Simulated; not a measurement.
# doublet [C4H4N2]+ at 6 levels

Wanted: a comparison of 6 runs (UHF/STO-3G, U-wB97M-V/cc-pVDZ, UCAM-B3LYP/cc-pVDZ, USVWN5/cc-pVDZ, UMP2/cc-pVDZ, UCCSD/cc-pVDZ) of doublet [C4H4N2]+. 

The calculation is run with an electronic-structure code.

54 further runs of the same task are left out: 54 set aside as unsound or not needed.

**What is known from experiment.**

Pyrazine is a planar aromatic ring with two nitrogen atoms opposite each other, whose lone pairs (n) lie in the ring plane and whose π orbitals extend above and below it.

X-ray absorption of the vapour probes the empty orbitals from the 1s levels. At the carbon K-edge, the ground state has pre-edge peaks at 285.3 eV (1s → 1π*) and 285.8 eV (1s → 2π*), a σ*/Rydberg shoulder near 288.2 eV and a 3π* peak near 289.1 eV [2]. At the nitrogen K-edge, the 1π* and 3π* peaks lie at 398.7 and 402.9 eV [2]. The pre-edge positions come from earlier synchrotron work, to which the energy scale was aligned [2]. The 1π*–3π* separations, 3.8 eV for carbon and 4.2 eV for nitrogen, are unaffected by a uniform offset. A non-relativistic calculation should place the absolute energies too low, by roughly 0.1 eV for carbon and 0.2 eV for nitrogen.

Excitation at 266 nm opens vacancies in the π and n orbitals, giving transient bands assigned with the help of calculated spectra [2]:

- **¹B₂u (ππ*):** C 1s → π at 281.4 eV, seen only in about the first 50 fs [2].
- **¹B₃u (nπ*):** C 1s → π* at 287.2 eV; N 1s → n, 1π* and 3π* near 395.3, 397.6 and 401 eV [2].
- **¹Au (nπ*):** C 1s → π* at 284.2 eV; N 1s → n and 1π* at about 396.4 and 399.5 eV [2].

A carbon 1s → n band centred at 282.2 eV, initially broad, is shared by both nπ* states [2]. These bands belong to moving molecules, so a spectrum computed at one fixed geometry is not their direct counterpart.

The ring mode Q6a in S₁ (¹B₃u) appears as quantum beats in time-resolved photoelectron imaging of a molecular beam. Their Fourier transform gives 560 ± 40 cm⁻¹ for pyrazine-h4 and 550 ± 40 cm⁻¹ for pyrazine-d4, assigned by agreement with the known S₁ frequencies [1]. The difference lies well within the uncertainties and does not determine the isotope shift.

Sources

[1] "Ultrafast Internal Conversion of Aromatic Molecules Studied by Photoelectron Spectroscopy using Sub-20 fs Laser Pulses" (2014, doi:10.3390/molecules19022410)
[2] "Electronic dynamics created at conical intersections and its dephasing in aqueous solution" (2024, doi:10.1038/s41567-024-02703-w)

This is context; the session makes no direct comparison.

### Step 1. The system as given

The species is [C4H4N2]+ (10 atoms), meant as a doublet with charge +1. SMILES of the parent species: `c1cnccn1`. The shape is that of a PBE0-D4/def2-TZVP optimisation. That shape belongs to the parent species and isn't relaxed for this state.

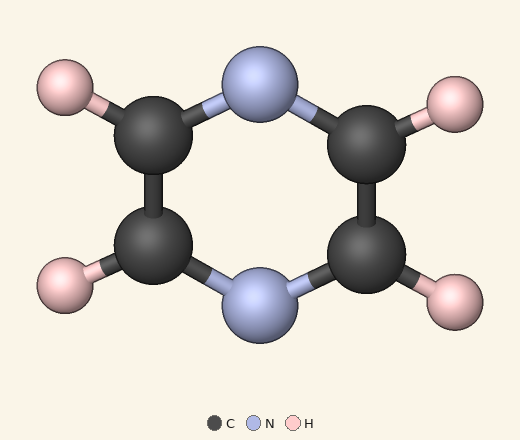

The structure, seen from a chosen angle (carbon dark grey, nitrogen light blue, hydrogen pink).

### Step 2. The energy at UHF/STO-3G (run 1)

File job.yaml:

```yaml
crystal:
  periodic: [false, false, false]
  atoms:
    - {symbol: C, position_ang: [0.476600, -0.947700, -0.800200]}
    - {symbol: C, position_ang: [-0.498600, -1.217100, 0.150600]}
    - {symbol: N, position_ang: [-0.972600, -0.276100, 0.956700]}
    - {symbol: C, position_ang: [-0.460000, 0.937500, 0.800700]}
    - {symbol: C, position_ang: [0.515200, 1.206900, -0.150000]}
    - {symbol: "N", position_ang: [0.989300, 0.265900, -0.956100]}
    - {symbol: H, position_ang: [0.851400, -1.732600, -1.450700]}
    - {symbol: H, position_ang: [-0.905400, -2.218000, 0.262200]}
    - {symbol: H, position_ang: [-0.834800, 1.722400, 1.451200]}
    - {symbol: H, position_ang: [0.922000, 2.207800, -0.261700]}
basis:
  gaussian:
    orbitals: STO-3G
total_charge: 1
magnetization:
  spin_polarized: true
  initial_magnetization: 1
hamiltonian:
  xc: hf
accuracy: high
output: {orbitals: {seedname: orbitals}}
```

Started as:

```bash
$ dft run job.yaml --threads 1 --pin off --max-ram 3480MiB --events-out events.jsonl --progress --plain --runs-dir runs
```

Output:

```text
Warning: RAYON_NUM_THREADS=1 ignored (pool sized by the plan → 1); use --threads N
Functional definition: HF
  name "HF"
  exchange = exact_x
  correlation = 0
743 factors; integrals over basis functions are off by at most 2.0e-9 eV
mean field evaluation 1: about -7046.3862 eV, gradient 2.3e1 eV
mean field evaluation 2: about -7046.6445 eV, gradient 2.3e1 eV
mean field evaluation 4: about -7050.1497 eV, gradient 2.5e0 eV
mean field evaluation 8: about -7050.3694 eV, gradient 1.0e-1 eV
mean field evaluation 16: about -7050.2455 eV, gradient 9.3e-1 eV
mean field evaluation 32: about -7050.3617 eV, gradient 2.7e-1 eV
mean field evaluation 64: about -7050.1399 eV, gradient 8.3e-1 eV
mean field evaluation 96: about -7048.6809 eV, gradient 5.9e0 eV
mean field evaluation 128: about -7048.9513 eV, gradient 1.3e0 eV
mean field -7051.43940423 eV, -259.1356184682 hartree, gradient 2.0e-8 eV, S^2 1.631102; 3 other end points of the search recorded, 0 dependent functions left out
reference -7051.43940423 eV, -259.1356184682 hartree; 21, 20 occupied and 13, 14 virtual orbitals, 743 factors
Total energy: -7051.43940423 eV, -259.1356184682 hartree
```

It took 1.6 s on 1 thread of Intel Xeon 6975P-C (Granite Rapids), shared host.

### Step 3. The energy at U-wB97M-V/cc-pVDZ (run 2)

File input.yaml:

```yaml
crystal:
  periodic: [false, false, false]
  atoms:
    - {symbol: C, position_ang: [0.476600, -0.947700, -0.800200]}
    - {symbol: C, position_ang: [-0.498600, -1.217100, 0.150600]}
    - {symbol: N, position_ang: [-0.972600, -0.276100, 0.956700]}
    - {symbol: C, position_ang: [-0.460000, 0.937500, 0.800700]}
    - {symbol: C, position_ang: [0.515200, 1.206900, -0.150000]}
    - {symbol: "N", position_ang: [0.989300, 0.265900, -0.956100]}
    - {symbol: H, position_ang: [0.851400, -1.732600, -1.450700]}
    - {symbol: H, position_ang: [-0.905400, -2.218000, 0.262200]}
    - {symbol: H, position_ang: [-0.834800, 1.722400, 1.451200]}
    - {symbol: H, position_ang: [0.922000, 2.207800, -0.261700]}
basis:
  gaussian:
    orbitals: cc-pVDZ
total_charge: 1
magnetization:
  spin_polarized: true
  initial_magnetization: 1
hamiltonian:
  xc: {name: wB97M-V}
accuracy: high
output:
  orbitals: {seedname: orbitals}
```

Started as:

```bash
$ dft run input.yaml --threads 1 --pin off --max-ram 3480MiB --events-out events.jsonl --progress --plain --runs-dir runs
```

Output, cut to the lines that bear on the results:

```text
Warning: RAYON_NUM_THREADS=1 ignored (pool sized by the plan → 1); use --threads N
Functional definition: wB97M-V
  name "wB97M-V"
[...]
  gx(w, u) = 1 - cx + cx01*u + cx10*w
  gss(w, u) = css00 + css04*u^4 + css10*w + css20*w^2 + css43*w^4*u^3
  gos(w, u) = cos00 + cos10*w + (cos20 + cos21*u)*w^2 + (cos60 + cos61*u)*w^6
[...]
      + integral(e_c_pw_mod_opposite_spin*gos(b97_w_opposite, b97_u_opposite)) + vv10(b, c)
2503 factors; integrals over basis functions are off by at most 3.2e-9 eV
384 factors; integrals over basis functions are off by at most 1.6e-9 eV
[...]
mean field -7180.60335699 eV, -263.8823061817 hartree, gradient 8.3e-8 eV, S^2 0.754663; 4 other end points of the search recorded, 0 dependent functions left out
reference -7180.60336078 eV, -263.8823063209 hartree; 21, 20 occupied and 83, 84 virtual orbitals, 2503 factors
Total energy: -7180.60336078 eV, -263.8823063209 hartree
```

Wall time 1.7 min (1 thread of Intel Xeon 6975P-C (Granite Rapids), shared host); peak memory 1.2 GiB.

Runs 3 to 5 aren't shown in full; the table further down has their settings and results.

### Step 4. A single-point energy at UCCSD/cc-pVDZ (run 6)

File in.yaml:

```yaml
basis:
  gaussian:
    orbitals: cc-pVDZ
crystal:
  periodic: [false, false, false]
  atoms:
    - symbol: C
      position_ang: [0.476600, -0.947700, -0.800200]
    - symbol: C
      position_ang: [-0.498600, -1.217100, 0.150600]
    - symbol: "N"
      position_ang: [-0.972600, -0.276100, 0.956700]
    - symbol: C
      position_ang: [-0.460000, 0.937500, 0.800700]
    - symbol: C
      position_ang: [0.515200, 1.206900, -0.150000]
    - symbol: "N"
      position_ang: [0.989300, 0.265900, -0.956100]
    - symbol: H
      position_ang: [0.851400, -1.732600, -1.450700]
    - symbol: H
      position_ang: [-0.905400, -2.218000, 0.262200]
    - symbol: H
      position_ang: [-0.834800, 1.722400, 1.451200]
    - symbol: H
      position_ang: [0.922000, 2.207800, -0.261700]
total_charge: 1
magnetization:
  spin_polarized: true
  initial_magnetization: 1
correlation:
  method: ccsd
  frozen_orbitals: {C: 1, H: 0, "N": 1}
accuracy: high
scf:
  omitted_lower_state_checks: [cluster_reference, increment]
```

Started as:

```bash
$ dft run in.yaml --threads 1 --pin off --max-ram 3480MiB --events-out events.jsonl --progress --plain --runs-dir runs
```

Output:

```text
Warning: RAYON_NUM_THREADS=1 ignored (pool sized by the plan → 1); use --threads N
[... 15 lines left out ...]
6 core orbitals not correlated: weight in the atoms' cores, before any rotation towards them, 1.000 or more for the frozen orbitals, at most 0.000 for the correlated occupied ones
[... 37 lines left out ...]
Total energy: -7162.00606490 eV, -263.1988683030 hartree
Checks for a lower state left out: cluster_reference, increment
```

Wall time 1.8 min (1 thread of Intel Xeon 6975P-C (Granite Rapids), shared host); peak memory 1.9 GiB.

### Step 5. The series

```csv
run,level,frozen core orbitals,energy (Eh),HOMO energy (eV),LUMO energy (eV),⟨S²⟩,wall time
1,UHF/STO-3G,–,-259.135618,-15.78,-4.96,1.631,1.6 s
2,U-wB97M-V/cc-pVDZ,–,-263.882306,-16.36,-9.90,0.755,1.7 min
3,UCAM-B3LYP/cc-pVDZ,–,-263.839935,-15.50,-10.69,0.755,20 s
4,USVWN5/cc-pVDZ,–,-261.702759,-13.09,-12.32,0.751,4.5 s
5,UMP2/cc-pVDZ,6,-263.152865,–,–,0.880,12 s
6,UCCSD/cc-pVDZ,6,-263.198868,–,–,0.880,1.8 min
```

### Step 6. Summary of results

| quantity | value |
| --- | --- |
| run 6: total energy | -263.19887 Eh |
| run 6: correlation energy (6 core orbitals frozen) | -809.7 mEh |
| run 6: ⟨S²⟩ of the reference determinant | 0.880 |
| run 6: T1 diagnostic | 0.022 |

Totals of different functionals can't be ranked against each other. In run 1 the basis is minimal, so the values are rough. Spin contamination of the reference: run 1 ⟨S²⟩ = 1.63, run 5 ⟨S²⟩ = 0.88, run 6 ⟨S²⟩ = 0.88. Where it is this large, the reference is a mixture of spin states, and values that rest on it are in doubt. All runs together took 4.2 min, the longest 1.8 min.
